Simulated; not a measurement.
# How volume shifts the phonons of HfTc

HfTc (space group Pm3̄m, No. 221), a = 3.227 Å. Phonons computed with PBEsol in the unnamed code at this volume V and at 0.97 and 1.03 V.

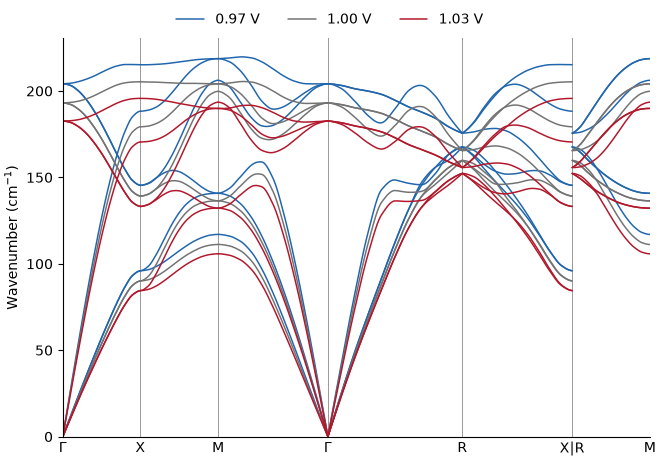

From 97 to 103 % of the volume the highest frequency goes from 220 cm⁻¹ to 196 cm⁻¹. Every branch softens as the crystal expands.

Measured cost of this study's runs, whether or not they are used above (unnamed code, PBEsol, HfTc, 2 atoms, cutoff 500 eV), all on 4 threads of Arm Neoverse V1, shared host:

| run | k-mesh | q-mesh | runs | wall time |
| --- | --- | --- | --- | --- |
| SCF | 6×6×6 | – | 1 | 0.68 s |
| cell relaxation | 14×14×14 | – | 1 | 11 s |
| cell relaxation | 16×16×16 | – | 1 | 11 s |
| DFPT phonons | 16×16×16 | – | 1 | 37 s |
| DFPT phonons | 16×16×16 | 4×4×4 | 3 | 19 to 20 min each |
| SCF | 16×16×16 | – | 2 | 3.4 to 3.5 s each |
